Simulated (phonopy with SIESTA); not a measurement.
# How the atoms of ScF₃ vibrate

ScF₃, cubic, space group Pm3̄m (No. 221). Drawn are three of the zone-centre modes. The arrows give direction and relative size of each atom's displacement. Modes computed with LDA in SIESTA and phonopy by finite displacements in a 1 × 1 × 1 supercell (6 × 6 × 6 k-points for the unit cell).

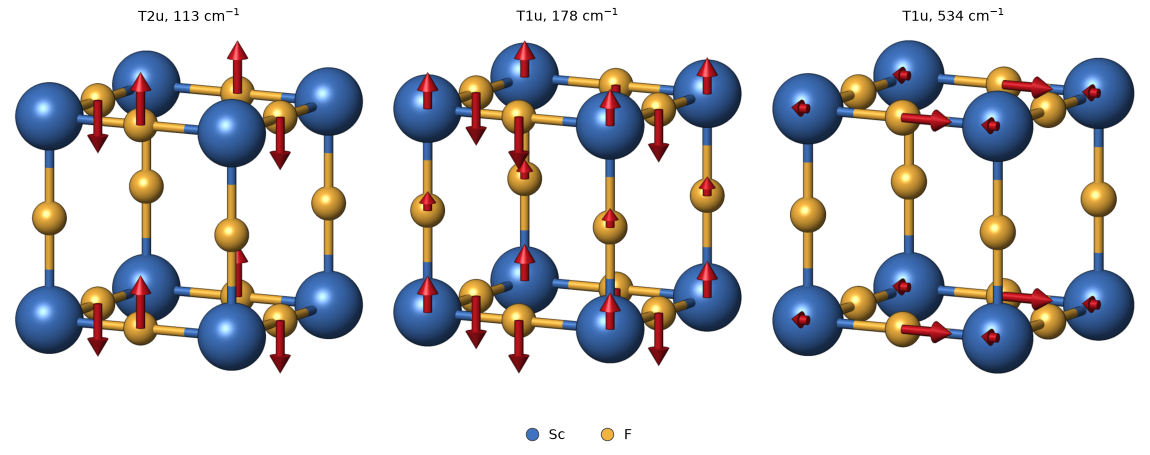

The T2u mode at 113 cm⁻¹ is threefold, so the motion can also point elsewhere; in it the Sc atom stays at rest and the F atoms move. The T1u mode at 178 cm⁻¹ is threefold, so the motion can also point elsewhere; in it F has 65 % of the kinetic energy. The T1u mode at 534 cm⁻¹ is threefold, so the motion can also point elsewhere; in it F has 79 % of the kinetic energy.

Cost of the run (SIESTA, forces on displaced supercells, LDA, ScF3, 4 atoms, k-mesh 6×6×6, basis TZP, supercell 1×1×1): 36 s of wall time on 4 threads of AMD EPYC 9R45 (Zen 5), shared host.
